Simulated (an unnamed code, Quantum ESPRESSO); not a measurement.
**BeS (F-43m): what goes wrong in a phonon run**

What do faulty inputs do to a phonon run on BeS (F-43m)?

Main program and level: Quantum ESPRESSO 7.5; DFT LDA, scalar-relativistic, plane waves, PseudoDojo norm-conserving pseudopotentials.

The database entry behind the starting cell differs from later determinations by our own check (0.1 to 0.3 % short, probably kX units), so it need not match the best structure at ambient conditions.

## (1) The starting structure

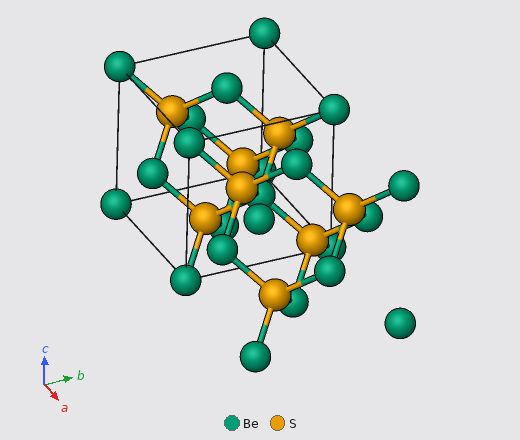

The starting structure, seen slightly off an axis (beryllium teal, sulfur orange). 2×1×1 cells are drawn. This picture shows the conventional cell, with its axes. Bonds to atoms that aren't drawn are left out. Some periodic images of atoms are drawn too.

## (2) Self-consistent run for the response

The response is built on this ground state, so it is converged far tighter than an energy would need. With a gap, occupations are fixed, which also allows the response to an electric field.

scf.in reads:

```
 &control
    calculation='scf',
    prefix='x',
    outdir='./tmp',
    pseudo_dir='./pseudo',
    tprnfor=.true.,
    tstress=.true.,
 /
 &system
    ibrav=0,
    nat=2,
    ntyp=2,
    ecutwfc=88.0,
    occupations='fixed',
    nbnd=7,
 /
 &electrons
    conv_thr=1.0d-12,
    mixing_beta=0.7,
    electron_maxstep=100,
 /
ATOMIC_SPECIES
 Be      9.0122  Be.upf
 S      32.0600  S.upf
CELL_PARAMETERS angstrom
    -2.397874952    0.000000000    2.397874952
     0.000000000    2.397874952    2.397874952
    -2.397874952    2.397874952    0.000000000
ATOMIC_POSITIONS crystal
 Be     0.000000000   0.000000000   0.000000000
 S      0.250000000   0.250000000   0.250000000
K_POINTS automatic
 8 8 8 0 0 0
```

Launch:

```sh
$ OMP_NUM_THREADS=1 mpirun -n 4 pw.x -nk 4 -in scf.in > scf.out
```

The program printed:

```text
[banners, grids, parts of the stress and lines that vanish by symmetry left out]
Program PWSCF v.7.5
     Message from routine setup:
     using ibrav=0 with symmetry is DISCOURAGED, use correct ibrav instead
[...]
kinetic-energy cutoff     =      88.0000  Ry
     charge density cutoff     =     352.0000  Ry
     scf convergence threshold =      1.0E-12
[...]
Exchange-correlation= SLA  PW   NOGX NOGC
                           (   1   4   0   0   0   0   0)
[...]
24 Sym. Ops. (no inversion) found
[...]
number of k points=    29
[...]
End of self-consistent calculation
[...]
highest occupied, lowest unoccupied level (ev):     5.7563    8.5869
!    total energy              =     -49.94246277 Ry
[...]
convergence has been achieved in  10 iterations
[...]
atom    1 type  1   force =     0.00000000   -0.00000000    0.00000000
     atom    2 type  2   force =     0.00000000   -0.00000000   -0.00000000
     Total force =     0.000000     Total SCF correction =     0.000000
[...]
total   stress  (Ry/bohr**3)                   (kbar)     P=       -0.08
[...]
XML data file, charge density, pseudopotentials, collected wavefunctions

   JOB DONE.
```

The job ended after 6.6 s (4 MPI ranks of Arm Neoverse N1, shared host).

This step gave:

| Item | Value |
| --- | --- |
| volume per atom | 13.79 Å³ |
| pressure | -0.008 GPa |
| gap on the k-mesh | 2.831 eV |

The cell stands at -0.008 GPa, close enough for phonons.

## (3) Linear response at Γ

At q = 0 one unit cell holds all displacements; symmetry groups them into irreducible representations that are solved one by one. The response to a field gives ε∞ and the Born charges, which polar modes need.

ph.in reads:

```
phonons
 &inputph
    prefix='x',
    outdir='./tmp',
    fildyn='g.dyn',
    tr2_ph=1.0d-18,
    epsil=.true.,
 /
0.000000000 0.000000000 0.000000000
```

Launch:

```sh
$ OMP_NUM_THREADS=1 mpirun -n 4 ph.x -nk 4 -in ph.in > ph.out
```

The program printed:

```text
[banners, grids, parts of the stress and lines that vanish by symmetry left out]
[banner, memory and clock lines left out]
Program PHONON v.7.5

     ./tmp/x.save/

     IMPORTANT: XC functional enforced from input :
     Exchange-correlation= PW
                           (   1   4   0   0   0   0   0)
     Any further DFT definition will be discarded
     Please, verify this is what you really want

     G-vector sticks info

     Reading collected, re-writing distributed wavefunctions in ./tmp/

     Number and degeneracy of irreps per q-point
       N         xq(1)         xq(2)         xq(3)   N irreps
       1   0.000000000   0.000000000   0.000000000       2
        3   3

     Calculation of q =    0.0000000   0.0000000   0.0000000

     phonons

     bravais-lattice index     =            0
     lattice parameter (alat)  =       6.4083  a.u.
     unit-cell volume          =     186.0828 (a.u.)^3
     number of atoms/cell      =            2
     number of atomic types    =            2
     kinetic-energy cut-off    =      88.0000  Ry
     charge density cut-off    =     352.0000  Ry
     convergence threshold     =      1.0E-18
     beta                      =       0.7000
     number of iterations used =            4
     Exchange-correlation= PW
                           (   1   4   0   0   0   0   0)

     celldm(1)=    6.40826  celldm(2)=    0.00000  celldm(3)=    0.00000
     celldm(4)=    0.00000  celldm(5)=    0.00000  celldm(6)=    0.00000

     crystal axes: (cart. coord. in units of alat)
               a(1) = ( -0.7071  0.0000  0.7071 )
               a(2) = (  0.0000  0.7071  0.7071 )
               a(3) = ( -0.7071  0.7071  0.0000 )

     reciprocal axes: (cart. coord. in units 2 pi/alat)
               b(1) = ( -0.7071 -0.7071  0.7071 )
               b(2) = (  0.7071  0.7071  0.7071 )
               b(3) = ( -0.7071  0.7071 -0.7071 )

     Atoms inside the unit cell:

     Cartesian axes

     site n.  atom      mass           positions (alat units)
        1  Be      9.0122   tau(    1) = (    0.00000    0.00000    0.00000  )
        2  S      32.0600   tau(    2) = (   -0.35355    0.35355    0.35355  )

     Computing dynamical matrix for
                    q = (   0.0000000   0.0000000   0.0000000 )

     25 Sym.Ops. (with q -> -q+G )

     G cutoff =  366.1539  (  20827 G-vectors)     FFT grid: ( 40, 40, 40)
     number of k points=    29
                       cart. coord. in units 2pi/alat
        k(    1) = (   0.0000000   0.0000000   0.0000000), wk =   0.0039062
        k(    2) = (  -0.0883883   0.0883883  -0.0883883), wk =   0.0312500
        k(    3) = (  -0.1767767   0.1767767  -0.1767767), wk =   0.0312500
        [... further k-points left out ...]

     PseudoPot. # 1 for Be read from file:
     ./pseudo/Be.upf
     Pseudo is Norm-conserving, Zval =  4.0
     Using radial grid of 1358 points,  4 beta functions with:
                l(1) =   0
                l(2) =   0
                l(3) =   1
                l(4) =   1

     PseudoPot. # 2 for S  read from file:
     ./pseudo/S.upf
     Pseudo is Norm-conserving + core correction, Zval =  6.0
     Using radial grid of 1132 points,  6 beta functions with:
                l(1) =   0
                l(2) =   0
                l(3) =   1
                l(4) =   1
                l(5) =   2
                l(6) =   2

     Mode symmetry, T_d (-43m)  point group:

     Electric field:
     Dielectric constant
     Born effective charges as d Force / d E

     Atomic displacements:
     There are    2 irreducible representations

     Representation     1      3 modes -  To be done

     Representation     2      3 modes -  To be done

     Alpha used in Ewald sum =   2.8000

     Electric Fields Calculation

      thresh= 1.000E-02 alpha_mix =  0.700 |ddv_scf|^2 =  1.848E-07

      thresh= 4.298E-05 alpha_mix =  0.700 |ddv_scf|^2 =  1.497E-08

      thresh= 1.224E-05 alpha_mix =  0.700 |ddv_scf|^2 =  7.114E-11

      thresh= 8.434E-07 alpha_mix =  0.700 |ddv_scf|^2 =  3.490E-13

      thresh= 5.908E-08 alpha_mix =  0.700 |ddv_scf|^2 =  1.480E-15

      thresh= 3.847E-09 alpha_mix =  0.700 |ddv_scf|^2 =  1.370E-17

      thresh= 3.702E-10 alpha_mix =  0.700 |ddv_scf|^2 =  1.952E-20

     End of electric fields calculation

          Dielectric constant in cartesian axis

          (       5.467147296       0.000000000       0.000000000 )
          (       0.000000000       5.467147296      -0.000000000 )
          (       0.000000000      -0.000000000       5.467147296 )

          Effective charges (d Force / dE) in cartesian axis without acoustic sum rule applied (asr)

           atom    1  Be    Mean Z*:        1.53988
      Ex  (        1.53988        0.00000        0.00000 )
      Ey  (        0.00000        1.53988        0.00000 )
      Ez  (        0.00000        0.00000        1.53988 )
           atom    2  S     Mean Z*:       -1.54892
      Ex  (       -1.54892        0.00000       -0.00000 )
      Ey  (       -0.00000       -1.54892        0.00000 )
      Ez  (        0.00000        0.00000       -1.54892 )

          Effective charges Sum: Mean:       -0.00905
             -0.00905       -0.00000        0.00000
              0.00000       -0.00905        0.00000
              0.00000        0.00000       -0.00905

          Effective charges (d Force / dE) in cartesian axis with asr applied:
           atom    1  Be    Mean Z*:        1.54440
      E*x (        1.54440        0.00000        0.00000 )
      E*y (        0.00000        1.54440       -0.00000 )
      E*z (       -0.00000       -0.00000        1.54440 )
           atom    2  S     Mean Z*:       -1.54440
      E*x (       -1.54440       -0.00000       -0.00000 )
      E*y (       -0.00000       -1.54440        0.00000 )
      E*z (        0.00000        0.00000       -1.54440 )

     Representation #   1 modes #   1   2   3

     Self-consistent Calculation

      thresh= 1.000E-02 alpha_mix =  0.700 |ddv_scf|^2 =  1.311E-07

      thresh= 3.621E-05 alpha_mix =  0.700 |ddv_scf|^2 =  8.744E-09

      thresh= 9.351E-06 alpha_mix =  0.700 |ddv_scf|^2 =  1.780E-10

      thresh= 1.334E-06 alpha_mix =  0.700 |ddv_scf|^2 =  3.074E-13

      thresh= 5.544E-08 alpha_mix =  0.700 |ddv_scf|^2 =  7.608E-15

      thresh= 8.722E-09 alpha_mix =  0.700 |ddv_scf|^2 =  1.912E-17

      thresh= 4.372E-10 alpha_mix =  0.700 |ddv_scf|^2 =  5.343E-19

     End of self-consistent calculation

     Convergence has been achieved

     Representation #   2 modes #   4   5   6

     Self-consistent Calculation

      thresh= 1.000E-02 alpha_mix =  0.700 |ddv_scf|^2 =  2.239E-07

      thresh= 4.732E-05 alpha_mix =  0.700 |ddv_scf|^2 =  3.377E-09

      thresh= 5.811E-06 alpha_mix =  0.700 |ddv_scf|^2 =  1.806E-10

      thresh= 1.344E-06 alpha_mix =  0.700 |ddv_scf|^2 =  9.311E-12

      thresh= 3.051E-07 alpha_mix =  0.700 |ddv_scf|^2 =  5.777E-14

      thresh= 2.404E-08 alpha_mix =  0.700 |ddv_scf|^2 =  3.582E-16

      thresh= 1.893E-09 alpha_mix =  0.700 |ddv_scf|^2 =  1.570E-17

      thresh= 3.963E-10 alpha_mix =  0.700 |ddv_scf|^2 =  8.694E-20

     End of self-consistent calculation

     Convergence has been achieved

     Number of q in the star =    1
     List of q in the star:
          1   0.000000000   0.000000000   0.000000000

          Dielectric constant in cartesian axis

          (       5.467147296       0.000000000       0.000000000 )
          (       0.000000000       5.467147296      -0.000000000 )
          (       0.000000000      -0.000000000       5.467147296 )

          Effective charges (d Force / dE) in cartesian axis without acoustic sum rule applied (asr)

           atom    1  Be    Mean Z*:        1.53988
      Ex  (        1.53988        0.00000        0.00000 )
      Ey  (        0.00000        1.53988        0.00000 )
      Ez  (        0.00000        0.00000        1.53988 )
           atom    2  S     Mean Z*:       -1.54892
      Ex  (       -1.54892        0.00000       -0.00000 )
      Ey  (       -0.00000       -1.54892        0.00000 )
      Ez  (        0.00000        0.00000       -1.54892 )

          Effective charges Sum: Mean:       -0.00905
             -0.00905       -0.00000        0.00000
              0.00000       -0.00905        0.00000
              0.00000        0.00000       -0.00905

          Effective charges (d Force / dE) in cartesian axis with asr applied:
           atom    1  Be    Mean Z*:        1.54440
      E*x (        1.54440        0.00000        0.00000 )
      E*y (        0.00000        1.54440       -0.00000 )
      E*z (       -0.00000       -0.00000        1.54440 )
           atom    2  S     Mean Z*:       -1.54440
      E*x (       -1.54440       -0.00000       -0.00000 )
      E*y (       -0.00000       -1.54440        0.00000 )
      E*z (        0.00000        0.00000       -1.54440 )

     Diagonalizing the dynamical matrix

     q = (    0.000000000   0.000000000   0.000000000 )

 **************************************************************************
     freq (    1) =       0.072569 [THz] =       2.420645 [cm-1]
     freq (    2) =       0.072569 [THz] =       2.420645 [cm-1]
     freq (    3) =       0.072569 [THz] =       2.420645 [cm-1]
     freq (    4) =      17.795806 [THz] =     593.604206 [cm-1]
     freq (    5) =      17.795806 [THz] =     593.604206 [cm-1]
     freq (    6) =      17.795806 [THz] =     593.604206 [cm-1]
 **************************************************************************

     Mode symmetry, T_d (-43m)  point group:

     freq (   1-   3) =          2.4  [cm-1]   --> T_2  G_15 P_4   I+R
     freq (   4-   6) =        593.6  [cm-1]   --> T_2  G_15 P_4   I+R
```

It took 93 s on 4 MPI ranks; 6.1 min of CPU time.

Read from the output:

```yaml
miss_of_the_charge_sum_rule: 0.009040 e
largest_acoustic_frequency_at_the_zone_centre_before_the_sum_rule: 2.42 cm⁻¹
highest_optical_zone_centre_mode_no_lo_to_term: 593.6 cm⁻¹
lowest_optical_zone_centre_mode: 593.6 cm⁻¹
mean_high_frequency_dielectric_constant: 5.467
largest_born_charge_in_size_third_of_the_trace: 1.549 e
```

Born charge (rows field, columns displacement), before the sum rule (e), principal values of the symmetric part by kind of site:

```
atom  atoms with these values    low  middle   high   mean
 Be1                        1   1.54    1.54   1.54   1.54
  S2                        1  -1.55   -1.55  -1.55  -1.55
```

In full for Be1:

```
1.54 0.00 0.00
0.00 1.54 0.00
0.00 0.00 1.54
```

High-frequency dielectric tensor:

```
5.47 0.00 0.00
0.00 5.47 0.00
0.00 0.00 5.47
```

The acoustic modes at Γ come out as far as 2.4 cm⁻¹ from zero, where they should vanish, a small numerical error; the Born charges miss their sum rule by 0.0090 e, which is good.

## (4) Zone-centre response: alpha_mix out of range

It starts from a fresh copy of the ground state of step 2.

ph.in reads:

```
phonons
 &inputph
    prefix='x',
    outdir='./tmp',
    fildyn='b.dyn',
    tr2_ph=1.0d-18,
    epsil=.true.,
    alpha_mix(1)=1.5,
 /
0.000000000 0.000000000 0.000000000
```

The program printed:

```text
[banner, memory and clock lines left out]
Program PHONON v.7.5

 %%%%%%%%%%%%%%%%%%%%%%%%%%%%%%%%%%%%%%%%%%%%%%%%%%%%%%%%%%%%%%%%%%%%%%%%%%%%%%
     Error in routine phq_readin (1):
      Wrong alpha_mix
 %%%%%%%%%%%%%%%%%%%%%%%%%%%%%%%%%%%%%%%%%%%%%%%%%%%%%%%%%%%%%%%%%%%%%%%%%%%%%%

     stopping ...
[abort message of the MPI launcher left out]
[abort message of the MPI launcher left out]
```

The job ended after 0.8 s (4 MPI ranks).

The program refused the input: “Error in routine phq_readin (1)”.

The fault: alpha_mix out of range.

The mixing factor has to lie between 0 and 1.

## (5) Self-consistent run for the response: an atom off its rest

A fault is put into the input on purpose.

scf.in: that of step 2 with these lines changed.

```diff
@@ -17,5 +17,5 @@
  &electrons
-    conv_thr=1.0d-12,
+    conv_thr=1.0d-10,
     mixing_beta=0.7,
-    electron_maxstep=100,
+    electron_maxstep=60,
  /
@@ -29,3 +29,3 @@
 ATOMIC_POSITIONS crystal
- Be     0.000000000   0.000000000   0.000000000
+ Be    -0.041703593   0.041703593  -0.020851796
  S      0.250000000   0.250000000   0.250000000
```

Launch:

```sh
$ OMP_NUM_THREADS=1 mpirun -n 4 pw.x -nk 4 -in scf.in > scf.out
```

The program printed:

```text
[banners, grids, parts of the stress and lines that vanish by symmetry left out]
[banner, memory and clock lines left out]
Program PWSCF v.7.5

[...]
kinetic-energy cutoff     =      88.0000  Ry
     charge density cutoff     =     352.0000  Ry
     scf convergence threshold =      1.0E-10
[...]
Exchange-correlation= SLA  PW   NOGX NOGC
                           (   1   4   0   0   0   0   0)
[...]
number of k points=   260
[...]
c_bands:  1 eigenvalues not converged
     c_bands:  1 eigenvalues not converged
     c_bands:  1 eigenvalues not converged
     c_bands:  1 eigenvalues not converged
[...]
End of self-consistent calculation
[...]
highest occupied, lowest unoccupied level (ev):     6.2206    8.5129
!    total energy              =     -49.93412511 Ry
[...]
convergence has been achieved in   8 iterations
[...]
atom    1 type  1   force =    -0.05237847   -0.01855629    0.00963842
     atom    2 type  2   force =     0.05237847    0.01855629   -0.00963842
     Total force =     0.079759     Total SCF correction =     0.000002
[...]
total   stress  (Ry/bohr**3)                   (kbar)     P=       14.25
[...]
XML data file, charge density, pseudopotentials, collected wavefunctions
```

It took 38 s on 4 MPI ranks.

The run ended normally, but on settings that are not sound.

The fault: an atom off its rest; the pressure is 1.425 GPa against -0.008 GPa in the sound run.

Away from a minimum forces act and symmetry drops; the atoms have to be relaxed first.

## (6) Zone-centre response: an atom off its rest

The response is run on the faulty ground state of the step before.

It starts from a fresh copy of the ground state of step 5.

ph.in: that of step 4 with these lines changed.

```diff
@@ -7,3 +7,3 @@
     epsil=.true.,
-    alpha_mix(1)=1.5,
+    niter_ph=50,
  /
```

Launch:

```sh
$ OMP_NUM_THREADS=1 mpirun -n 4 ph.x -nk 4 -in ph.in > ph.out
```

The program printed:

```text
[banners, grids, parts of the stress and lines that vanish by symmetry left out]
[banner, memory and clock lines left out]
Program PHONON v.7.5

     ./tmp/x.save/

     IMPORTANT: XC functional enforced from input :
     Exchange-correlation= PW
                           (   1   4   0   0   0   0   0)
     Any further DFT definition will be discarded
     Please, verify this is what you really want

     G-vector sticks info

     Reading collected, re-writing distributed wavefunctions in ./tmp/

     Number and degeneracy of irreps per q-point
       N         xq(1)         xq(2)         xq(3)   N irreps
       1   0.000000000   0.000000000   0.000000000       6
     No degeneracy

     Calculation of q =    0.0000000   0.0000000   0.0000000

     phonons

     bravais-lattice index     =            0
     lattice parameter (alat)  =       6.4083  a.u.
     unit-cell volume          =     186.0828 (a.u.)^3
     number of atoms/cell      =            2
     number of atomic types    =            2
     kinetic-energy cut-off    =      88.0000  Ry
     charge density cut-off    =     352.0000  Ry
     convergence threshold     =      1.0E-18
     beta                      =       0.7000
     number of iterations used =            4
     Exchange-correlation= PW
                           (   1   4   0   0   0   0   0)

     celldm(1)=    6.40826  celldm(2)=    0.00000  celldm(3)=    0.00000
     celldm(4)=    0.00000  celldm(5)=    0.00000  celldm(6)=    0.00000

     crystal axes: (cart. coord. in units of alat)
               a(1) = ( -0.7071  0.0000  0.7071 )
               a(2) = (  0.0000  0.7071  0.7071 )
               a(3) = ( -0.7071  0.7071  0.0000 )

     reciprocal axes: (cart. coord. in units 2 pi/alat)
               b(1) = ( -0.7071 -0.7071  0.7071 )
               b(2) = (  0.7071  0.7071  0.7071 )
               b(3) = ( -0.7071  0.7071 -0.7071 )

     Atoms inside the unit cell:

     Cartesian axes

     site n.  atom      mass           positions (alat units)
        1  Be      9.0122   tau(    1) = (    0.04423    0.01474   -0.00000  )
        2  S      32.0600   tau(    2) = (   -0.35355    0.35355    0.35355  )

     Computing dynamical matrix for
                    q = (   0.0000000   0.0000000   0.0000000 )

      2 Sym.Ops. (with q -> -q+G )

     G cutoff =  366.1539  (  20827 G-vectors)     FFT grid: ( 40, 40, 40)
     number of k points=   260

     PseudoPot. # 1 for Be read from file:
     ./pseudo/Be.upf
     Pseudo is Norm-conserving, Zval =  4.0

     PseudoPot. # 2 for S  read from file:
     ./pseudo/S.upf
     Pseudo is Norm-conserving + core correction, Zval =  6.0

     Mode symmetry, C_1 (1)     point group:

     Electric field:
     Dielectric constant
     Born effective charges as d Force / d E

     Atomic displacements:
     There are    6 irreducible representations

     Representation     1      1 modes -  To be done

     Representation     2      1 modes -  To be done

     Representation     3      1 modes -  To be done

     Representation     4      1 modes -  To be done

     Representation     5      1 modes -  To be done

     Representation     6      1 modes -  To be done

     Alpha used in Ewald sum =   2.8000

     Electric Fields Calculation

      thresh= 1.000E-02 alpha_mix =  0.700 |ddv_scf|^2 =  1.868E-07

      [... iterations left out ...]
      thresh= 3.076E-08 alpha_mix =  0.700 |ddv_scf|^2 =  3.581E-16
```

Elapsed: 4 min, on 4 MPI ranks.

The run was cut off at its time limit.

The fault: an atom off its rest.

Away from a minimum forces act and symmetry drops; the atoms have to be relaxed first.

## (7) Results

```json
{
 "Alpha_mix out of range (ph.x)": "refused: Error in routine phq_readin (1)",
 "An atom off its rest (pw.x)": "ran to the end; the pressure is 1.425 GPa against -0.008 GPa in the sound run",
 "An atom off its rest (ph.x)": "cut off at the time limit"
}
```

An error message ends the chain for alpha_mix out of range. With an atom off its rest the run met its time limit without a result.

[Host names and launcher messages were left out of these logs when they were recorded.]

[Logs are printed without paths, hosts, clocks, repeated set-up lines and the standing remarks that a program may print on its own settings, such as how far it seeks lower states.]

[Hosts, paths, dates, database ids (printed as entryN), source tags and the programs' standing remarks are cut or masked in the printed files.]
